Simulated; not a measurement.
# InCl: biaxial against axial strain, part 2 of 2

This session takes InCl and sets out to map the energy over biaxial and axial strain.

DFT PBEsol, scalar-relativistic, plane waves, PAW. The steps go on from the part before.

**9. Point p = 0.000, q = 0.080**

The input, input.yaml:

```yaml
crystal:
  lattice:
    - [2.1634359869, -6.1076366535, 0.0]
    - [2.1634359869, 6.1076366535, 0.0]
    - [0.0, 0.0, 4.7883921876]
  atoms:
    - { symbol: In, position: [0.39030126, 0.60969874, 0.75] }
    - { symbol: In, position: [0.60969874, 0.39030126, 0.25] }
    - { symbol: Cl, position: [0.8404269, 0.1595731, 0.25] }
    - { symbol: Cl, position: [0.1595731, 0.8404269, 0.75] }
basis:
  ecutwfc: 420
kpoints:
  mp_grid: { grid: [8, 8, 6] }
hamiltonian:
  xc: pbesol
scf:
  occupations: { method: gaussian, width: 0.05 }
output:
  forces: true
  stress: true
  eigenvalues: true
```

The run is started by

```bash
$ dft run input.yaml --threads 1 --pin off --max-ram 1228MiB --backend cpu --events-out ev --progress --plain --runs-dir out
```

Log, shortened:

```text
Warning: RAYON_NUM_THREADS=1 ignored (pool sized by the plan → 1); use --threads N
[...]
Pseudopotentials: kind: paw
Pseudopotential: In, paw, valence charge 13, recommended cutoff 420 eV (normal), In.paw
Pseudopotential: Cl, paw, valence charge 7, recommended cutoff 420 eV (normal), Cl.paw
Functional definition: PBEsol
[...]
Crystal: 4 atoms, lattice volume = 126.543 Å³
Basis set: ecut = 420 eV, 2471 PW (Γ), exchange–correlation on 90×90×72 points (8 copies of the dense FFT grid, shifted against one another)
Bands: 24, of which v1, the nominal top of the filled ones, is band 20 counted from 1 (19 counted from 0)
Symmetry: 8 space group operations
Space group: Cmcm (ITA 63), of the structure as read, at distance tolerance 5.0e-5 Å
k-points: 84 of 384
[...]
SCF iter   1: F=—  HF=-13175.367519 eV  |F-HF|=—  |Δ(HF+E_count)|=         —  Δρ=4.19e-3  dr2=3.47e-2  ethr=1.77e-3  ⟨swp⟩=6.4  Hψ=9038  notcnv=0
[...]
SCF iter   6: F=-13175.353689 eV  HF=-13175.353689 eV  |F-HF|=7.41e-8  |Δ(HF+E_count)|=   2.17e-6  Δρ=7.86e-6  dr2=9.31e-8  ethr=2.50e-10  ⟨swp⟩=4.0  Hψ=9710  notcnv=0
[...]
SCF converged after 6 iterations
Free energy (F): -13175.353689 eV
[...]
E sigma→0 (E₀):  -13175.353689 eV
Fermi energy:    4.766014 eV
[...]
--- Forces (eV/Å), atoms counted from 1 ---
  atom   1  In     0.00000000     0.20476416     0.00000000
  atom   2  In     0.00000000    -0.20476416     0.00000000
  atom   3  Cl     0.00000000    -0.03091652     0.00000000
  atom   4  Cl     0.00000000     0.03091652     0.00000000
[...]
--- Stress (GPa, compression-positive) ---
       -2.176803       0.000000       0.000000
        0.000000      -2.092870       0.000000
        0.000000       0.000000      -3.027802
  P = ⅓ Tr σ = -2.4325 GPa (-24.325 kbar)
--- Band table (eV; the first three rows and the last of 84) ---
[... band rows left out ...]
[...]
```

Wall time 15 s (1 thread of an Arm CPU, shared host); peak memory 0.49 GiB.

**10. Point p = 0.080, q = -0.080**

Edit input.yaml of step 9 so:

```diff
@@ -2,5 +2,5 @@
   lattice:
-    - [2.1634359869, -6.1076366535, 0.0]
-    - [2.1634359869, 6.1076366535, 0.0]
-    - [0.0, 0.0, 4.7883921876]
+    - [2.3365108659, -6.5962475858, 0.0]
+    - [2.3365108659, 6.5962475858, 0.0]
+    - [0.0, 0.0, 4.0790007524]
   atoms:
```

The run is started by

```bash
$ dft run input.yaml --threads 1 --pin off --max-ram 1228MiB --backend cpu --events-out ev --progress --plain --runs-dir out
```

Log, shortened:

```text
[...]
SCF converged after 7 iterations
Free energy (F): -13175.318603 eV
[...]
E sigma→0 (E₀):  -13175.318603 eV
Fermi energy:    4.856854 eV
[...]
--- Forces (eV/Å), atoms counted from 1 ---
  atom   1  In     0.00000000     0.39421580     0.00000000
  atom   2  In     0.00000000    -0.39421580     0.00000000
  atom   3  Cl     0.00000000     0.08252100     0.00000000
  atom   4  Cl     0.00000000    -0.08252100     0.00000000
[...]
--- Stress (GPa, compression-positive) ---
       -3.165496       0.000000       0.000000
        0.000000      -3.115066       0.000000
        0.000000       0.000000      -1.493881
  P = ⅓ Tr σ = -2.5915 GPa (-25.915 kbar)
--- Band table (eV; the first three rows and the last of 84) ---
  k-point 0: bands = ["-10.4097", "-10.2557", "-9.5554", "-9.5359", "-9.5284", "-9.5041", "-9.4962", "-9.4914", "-9.4767", "-9.4657", "-9.4324", "-9.2866", "-0.3562", "0.4054", "0.7321", "0.9467", "1.4529", "1.5282", "2.0511", "3.3906", "7.0628", "8.3319", "9.2702", "9.5898"]
[...]
```

Run time: 18 s. Hardware: 1 thread of an Arm CPU, shared host; peak memory 0.49 GiB.

**11. Point p = 0.080, q = 0.000**

Edit input.yaml of step 10 so:

```diff
@@ -4,3 +4,3 @@
     - [2.3365108659, 6.5962475858, 0.0]
-    - [0.0, 0.0, 4.0790007524]
+    - [0.0, 0.0, 4.43369647]
   atoms:
```

The run is started by

```bash
$ dft run input.yaml --threads 1 --pin off --max-ram 1228MiB --backend cpu --events-out ev --progress --plain --runs-dir out
```

Log, shortened:

```text
[...]
SCF converged after 7 iterations
Free energy (F): -13175.162943 eV
[...]
E sigma→0 (E₀):  -13175.162943 eV
Fermi energy:    3.949261 eV
[...]
--- Forces (eV/Å), atoms counted from 1 ---
  atom   1  In     0.00000000     0.50073073     0.00000000
  atom   2  In     0.00000000    -0.50073073    -0.00000000
  atom   3  Cl     0.00000000     0.08775126     0.00000000
  atom   4  Cl     0.00000000    -0.08775126    -0.00000000
[...]
--- Stress (GPa, compression-positive) ---
       -3.770488       0.000000       0.000000
        0.000000      -3.746632      -0.000000
        0.000000      -0.000000      -2.952052
  P = ⅓ Tr σ = -3.4897 GPa (-34.897 kbar)
--- Band table (eV; the first three rows and the last of 84) ---
  k-point 0: bands = ["-10.8946", "-10.8282", "-10.3786", "-10.3605", "-10.3493", "-10.3313", "-10.3285", "-10.3190", "-10.3185", "-10.3073", "-10.2752", "-10.1073", "-0.8925", "-0.2106", "0.1647", "0.6072", "0.7399", "1.0549", "1.3145", "2.5163", "6.4092", "7.4414", "7.7157", "8.6186"]
[...]
```

Run time: 15 s. Hardware: 1 thread of an Arm CPU, shared host; peak memory 0.51 GiB.

**12. Point p = 0.080, q = 0.080**

Edit input.yaml of step 11 so:

```diff
@@ -4,3 +4,3 @@
     - [2.3365108659, 6.5962475858, 0.0]
-    - [0.0, 0.0, 4.43369647]
+    - [0.0, 0.0, 4.7883921876]
   atoms:
```

The run is started by

```bash
$ dft run input.yaml --threads 1 --pin off --max-ram 1228MiB --backend cpu --events-out ev --progress --plain --runs-dir out
```

Log, shortened:

```text
Warning: RAYON_NUM_THREADS=1 ignored (pool sized by the plan → 1); use --threads N
[...]
[... 4 set-up lines as earlier in the session ...]
[...]
Crystal: 4 atoms, lattice volume = 147.599 Å³
Basis set: ecut = 420 eV, 2865 PW (Γ), exchange–correlation on 96×96×72 points (8 copies of the dense FFT grid, shifted against one another)
Bands: 24, of which v1, the nominal top of the filled ones, is band 20 counted from 1 (19 counted from 0)
[... 1 set-up line as earlier in the session ...]
Space group: Cmcm (ITA 63), of the structure as read, at distance tolerance 5.3e-5 Å
k-points: 84 of 384
[...]
SCF iter   1: F=—  HF=-13174.939375 eV  |F-HF|=—  |Δ(HF+E_count)|=         —  Δρ=3.28e-3  dr2=2.47e-2  ethr=1.77e-3  ⟨swp⟩=6.3  Hψ=8788  notcnv=0
[...]
SCF iter   6: F=-13174.929641 eV  HF=-13174.929641 eV  |F-HF|=8.43e-8  |Δ(HF+E_count)|=   1.63e-6  Δρ=5.76e-6  dr2=5.88e-8  ethr=2.50e-10  ⟨swp⟩=7.0  Hψ=10048  notcnv=0
[...]
SCF converged after 6 iterations
Free energy (F): -13174.929641 eV
[...]
E sigma→0 (E₀):  -13174.929641 eV
Fermi energy:    3.157220 eV
[...]
--- Forces (eV/Å), atoms counted from 1 ---
  atom   1  In     0.00000000     0.60077874     0.00000000
  atom   2  In     0.00000000    -0.60077874     0.00000000
  atom   3  Cl     0.00000000     0.11782806     0.00000000
  atom   4  Cl     0.00000000    -0.11782806     0.00000000
[...]
--- Stress (GPa, compression-positive) ---
       -3.740283       0.000000       0.000000
        0.000000      -4.218150       0.000000
        0.000000       0.000000      -3.796535
  P = ⅓ Tr σ = -3.9183 GPa (-39.183 kbar)
--- Band table (eV; the first three rows and the last of 84) ---
[... band rows left out ...]
[...]
```

It took 15 s on 1 thread of an Arm CPU, shared host; peak memory 0.52 GiB.

**13. p = -0.080, q = -0.040**

Edit input.yaml of step 12 so:

```diff
@@ -2,5 +2,5 @@
   lattice:
-    - [2.3365108659, -6.5962475858, 0.0]
-    - [2.3365108659, 6.5962475858, 0.0]
-    - [0.0, 0.0, 4.7883921876]
+    - [1.9903611079, -5.6190257212, 0.0]
+    - [1.9903611079, 5.6190257212, 0.0]
+    - [0.0, 0.0, 4.2563486112]
   atoms:
```

The run is started by

```bash
$ dft run input.yaml --threads 1 --pin off --max-ram 1228MiB --backend cpu --events-out ev --progress --plain --runs-dir out
```

Log, shortened:

```text
Warning: RAYON_NUM_THREADS=1 ignored (pool sized by the plan → 1); use --threads N
[...]
[... 4 set-up lines as earlier in the session ...]
[...]
Crystal: 4 atoms, lattice volume = 95.205 Å³
Basis set: ecut = 420 eV, 1883 PW (Γ), exchange–correlation on 80×80×60 points (8 copies of the dense FFT grid, shifted against one another)
Bands: 24, of which v1, the nominal top of the filled ones, is band 20 counted from 1 (19 counted from 0)
[... 2 set-up lines as earlier in the session ...]
k-points: 84 of 384
[...]
SCF iter   1: F=—  HF=-13175.221215 eV  |F-HF|=—  |Δ(HF+E_count)|=         —  Δρ=5.67e-3  dr2=4.37e-2  ethr=1.77e-3  ⟨swp⟩=6.4  Hψ=9551  notcnv=0
[...]
SCF iter   7: F=-13175.205221 eV  HF=-13175.205221 eV  |F-HF|=1.02e-10  |Δ(HF+E_count)|=   4.25e-8  Δρ=2.63e-6  dr2=5.03e-9  ethr=2.50e-10  ⟨swp⟩=4.6  Hψ=7232  notcnv=0
[...]
SCF converged after 7 iterations
Free energy (F): -13175.205221 eV
[...]
E sigma→0 (E₀):  -13175.205221 eV
Entropy (-TS):   -0.000000 eV (-0.000 meV/atom)
Fermi energy:    8.628794 eV
[...]
--- Forces (eV/Å), atoms counted from 1 ---
  atom   1  In     0.00000000    -0.86091503     0.00000000
  atom   2  In     0.00000000     0.86091503     0.00000000
  atom   3  Cl     0.00000000    -0.51743225     0.00000000
  atom   4  Cl     0.00000000     0.51743225     0.00000000
[...]
--- Stress (GPa, compression-positive) ---
        4.993850       0.000000       0.000000
        0.000000       8.696357       0.000000
        0.000000       0.000000       5.584497
  P = ⅓ Tr σ = 6.4249 GPa (64.249 kbar)
--- Band table (eV; the first three rows and the last of 84) ---
[... band rows left out ...]
[...]
```

Run time: 13 s. Hardware: 1 thread of an Arm CPU, shared host; peak memory 0.44 GiB.

**14. p = -0.080, q = 0.040**

Edit input.yaml of step 13 so:

```diff
@@ -4,3 +4,3 @@
     - [1.9903611079, 5.6190257212, 0.0]
-    - [0.0, 0.0, 4.2563486112]
+    - [0.0, 0.0, 4.6110443288]
   atoms:
```

The run is started by

```bash
$ dft run input.yaml --threads 1 --pin off --max-ram 1228MiB --backend cpu --events-out ev --progress --plain --runs-dir out
```

Log, shortened:

```text
[...]
SCF converged after 7 iterations
Free energy (F): -13175.361331 eV
[...]
E sigma→0 (E₀):  -13175.361331 eV
Fermi energy:    7.313621 eV
[...]
--- Forces (eV/Å), atoms counted from 1 ---
  atom   1  In     0.00000000    -0.66640583     0.00000000
  atom   2  In     0.00000000     0.66640583     0.00000000
  atom   3  Cl     0.00000000    -0.51699003     0.00000000
  atom   4  Cl     0.00000000     0.51699003     0.00000000
[...]
--- Stress (GPa, compression-positive) ---
        1.527832       0.000000       0.000000
        0.000000       5.986869       0.000000
        0.000000       0.000000       1.070372
  P = ⅓ Tr σ = 2.8617 GPa (28.617 kbar)
--- Band table (eV; the first three rows and the last of 84) ---
  k-point 0: bands = ["-9.2602", "-8.8742", "-7.2608", "-7.2485", "-7.1987", "-7.1800", "-7.1522", "-7.1486", "-7.1296", "-7.1125", "-7.0234", "-6.8275", "1.5217", "1.7268", "1.9774", "2.2383", "2.9990", "3.3737", "3.6211", "5.5491", "10.7039", "10.9472", "11.2685", "11.4523"]
[...]
```

Run time: 14 s. Hardware: 1 thread of an Arm CPU, shared host; peak memory 0.44 GiB.

**15. Results of the scan**

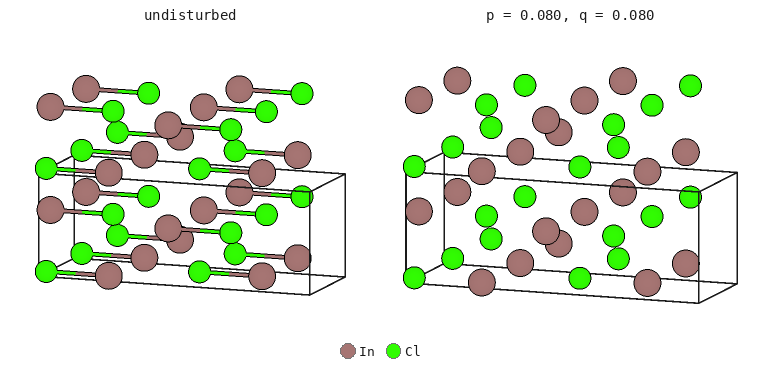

The undisturbed cell and the costliest point of the scan, at one scale, with neighbouring cells.

Energy above the undisturbed cell in meV/atom; points alike by symmetry are filled in, and a dash was not computed:

```csv
p \ q,-0.080,-0.040,0.000,0.040,0.080
-0.080,113.7,69.8,43.3,30.7,29.1
-0.040,–,–,–,–,–
0.000,0.8,–,0.0,–,32.7
0.040,–,–,–,–,–
0.080,41.4,–,80.3,–,138.7
```

Pressure in GPa:

```
 p \ q  -0.080  -0.040  0.000  0.040  0.080
-0.080     8.9     6.4    4.4    2.9    1.6
-0.040       –       –      –      –      –
 0.000     1.1       –   -1.2      –   -2.4
 0.040       –       –      –      –      –
 0.080    -2.6       –   -3.5      –   -3.9
```

Gap on the mesh in eV:

```csv
p \ q,-0.080,-0.040,0.000,0.040,0.080
-0.080,0.09,0.27,0.47,0.66,0.85
-0.040,–,–,–,–,–
0.000,0.45,–,1.05,–,1.54
0.040,–,–,–,–,–
0.080,0.99,–,1.47,–,1.90
```

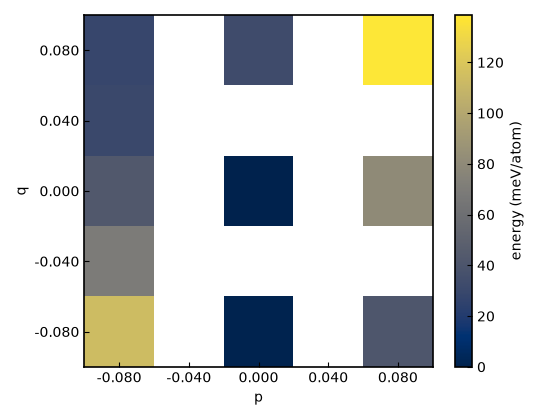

The energy map; blank cells were not computed.

**16. Outcome**

This closing draws on all 2 parts.

| quantity | value |
| --- | --- |
| highest point | 138.7 meV/atom at (p, q) = (0.080, 0.080) |
| lowest point away from the origin | 0.8 meV/atom at (0.000, -0.080) |

**Reading.** The undisturbed cell is the lowest computed point. At |p| = |q| = 0.080, points where p and q have the same sign cost 126.2 meV/atom on average, those of opposite sign 35.3: stretching in the plane is cheaper with a contraction along z. The gap on the mesh runs from 0.09 to 1.90 eV over the map.
